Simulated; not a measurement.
# MgPd: phonons at three volumes

MgPd, cubic, space group Pm3̄m (No. 221); a = 3.142 Å. Phonons computed with PBEsol in the unnamed code at this volume V and at 0.97 and 1.03 V.

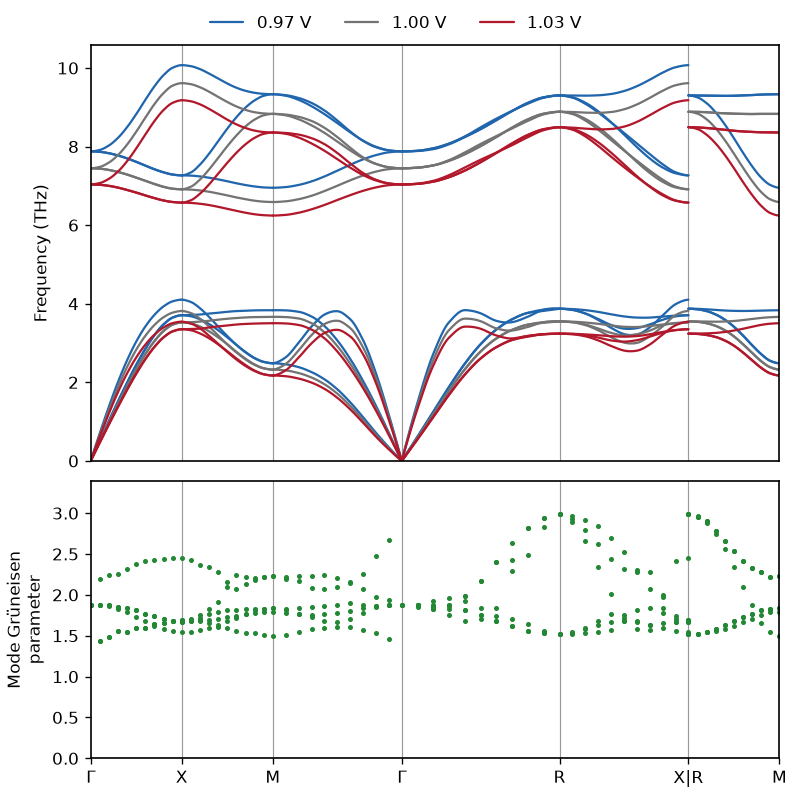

From 97 to 103 % of the volume the highest frequency goes from 10.07 THz to 9.18 THz. Every branch softens as the crystal expands. The lower panel gives the mode Grüneisen parameters, −d ln ω / d ln V, one dot for each branch and wavevector. Their median on this path is 1.81.

Measured cost of this study's runs, whether or not they are used above (unnamed code, PBEsol, MgPd, 2 atoms, cutoff 420 eV), all on 4 threads of Arm Neoverse V1, shared host:

| run | k-mesh | q-mesh | runs | wall time |
| --- | --- | --- | --- | --- |
| SCF | 6×6×6 | – | 1 | 0.48 s |
| cell relaxation | 14×14×14 | – | 1 | 5.3 s |
| cell relaxation | 16×16×16 | – | 1 | 5.8 s |
| DFPT phonons | 16×16×16 | – | 1 | 18 s |
| DFPT phonons | 16×16×16 | 4×4×4 | 3 | 8.4 to 9.1 min each |
| SCF | 16×16×16 | – | 2 | 1.5 to 2 s each |
